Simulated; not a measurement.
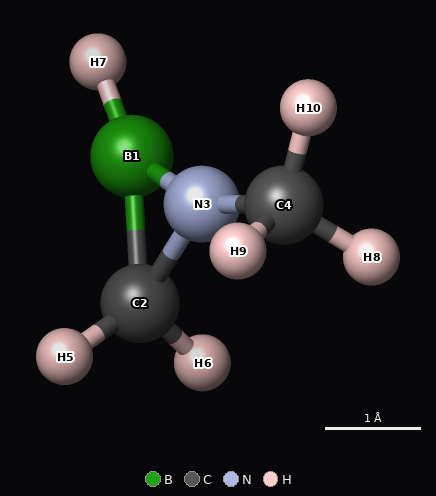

The input geometry (ball-and-stick view, seen at a tilt; atoms are numbered from 1 in the order of the input).

**C₂H₆BN: single-point calculation**

- system: C₂H₆BN
- method: RKS B3LYP-D4/def2-TZVPP

The geometry comes from this level: PBE0-D4/def2-TZVP.

### Input
```yaml
crystal:
  periodic: [false, false, false]
  atoms:
    - {symbol: B, position_ang: [0.444870, 0.300123, -1.382318]}
    - {symbol: C, position_ang: [-0.865980, 0.755001, -0.663257]}
    - {symbol: N, position_ang: [0.212447, -0.071075, -0.116015]}
    - {symbol: C, position_ang: [0.437686, -0.698236, 1.139252]}
    - {symbol: H, position_ang: [-0.972960, 1.755787, -0.240416]}
    - {symbol: H, position_ang: [-1.820591, 0.254464, -0.836506]}
    - {symbol: H, position_ang: [1.205716, 0.229117, -2.286695]}
    - {symbol: H, position_ang: [-0.359842, -1.413935, 1.365345]}
    - {symbol: H, position_ang: [0.462156, 0.042476, 1.945551]}
    - {symbol: H, position_ang: [1.390995, -1.229683, 1.122673]}
basis:
  gaussian: {orbitals: def2-TZVPP}
hamiltonian: {xc: {name: B3LYP}, dispersion: d4}
```

Launched with:
```bash
dft run in.yaml --threads 2 --pin off --events-out ev --progress --plain --max-ram 4352MiB
```

### The program's output
```
Functional definition: B3LYP
  name "B3LYP"
  cite "Stephens, Devlin, Chabalowski & Frisch, J. Phys. Chem. 98, 11623 (1994) doi:10.1021/j100096a001"
  cite "Becke, Phys. Rev. A 38, 3098 (1988) doi:10.1103/PhysRevA.38.3098"
  cite "Lee, Yang & Parr, Phys. Rev. B 37, 785 (1988) doi:10.1103/PhysRevB.37.785"
  cite "Vosko, Wilk & Nusair, Can. J. Phys. 58, 1200 (1980) doi:10.1139/p80-159"
  parameter a0 = 0.2
  parameter ax = 0.72
  parameter ac = 0.81
  exchange = (1 - a0 - ax)*slater_x + ax*b88_x + a0*exact_x
  correlation = (1 - ac)*vwn_rpa_c + ac*lyp_c
1038 factors; their error is unknown
mean field evaluation 1: about -4329.2904 eV, gradient 6.6e1 eV
mean field evaluation 2: about -4311.9885 eV, gradient 1.1e2 eV
mean field evaluation 4: about -4339.0765 eV, gradient 6.5e0 eV
mean field evaluation 8: about -4339.1517 eV, gradient 5.1e-1 eV
mean field evaluation 16: about -4339.1521 eV, gradient 1.8e-5 eV
mean field -4339.15207320 eV, -159.4608975073 hartree, gradient 1.8e-5 eV, S^2 0.000000; 0 other end points of the search recorded, 0 dependent functions left out
reference -4339.15235076 eV, -159.4609077075 hartree; 15, 15 occupied and 193, 193 virtual orbitals, 1038 factors
Total energy: -4339.39069241 eV, -159.4696666014 hartree
```

### Summary

```json
{"quantity": "outcome", "value": "converged"}
{"quantity": "total energy", "value": "−4339.3907 eV"}
{"quantity": "mean-field energy", "value": "−4339.1524 eV"}
{"quantity": "dispersion energy", "value": "−0.2383 eV"}
{"quantity": "SCF solution under orbital rotations", "value": "stable"}
{"quantity": "hardware", "value": "2 threads of AMD EPYC, 23 GiB of memory available, shared host"}
{"quantity": "wall time", "value": "2.1 s (CPU time 3.8 s)"}
{"quantity": "peak memory", "value": "0.3 GiB"}
```
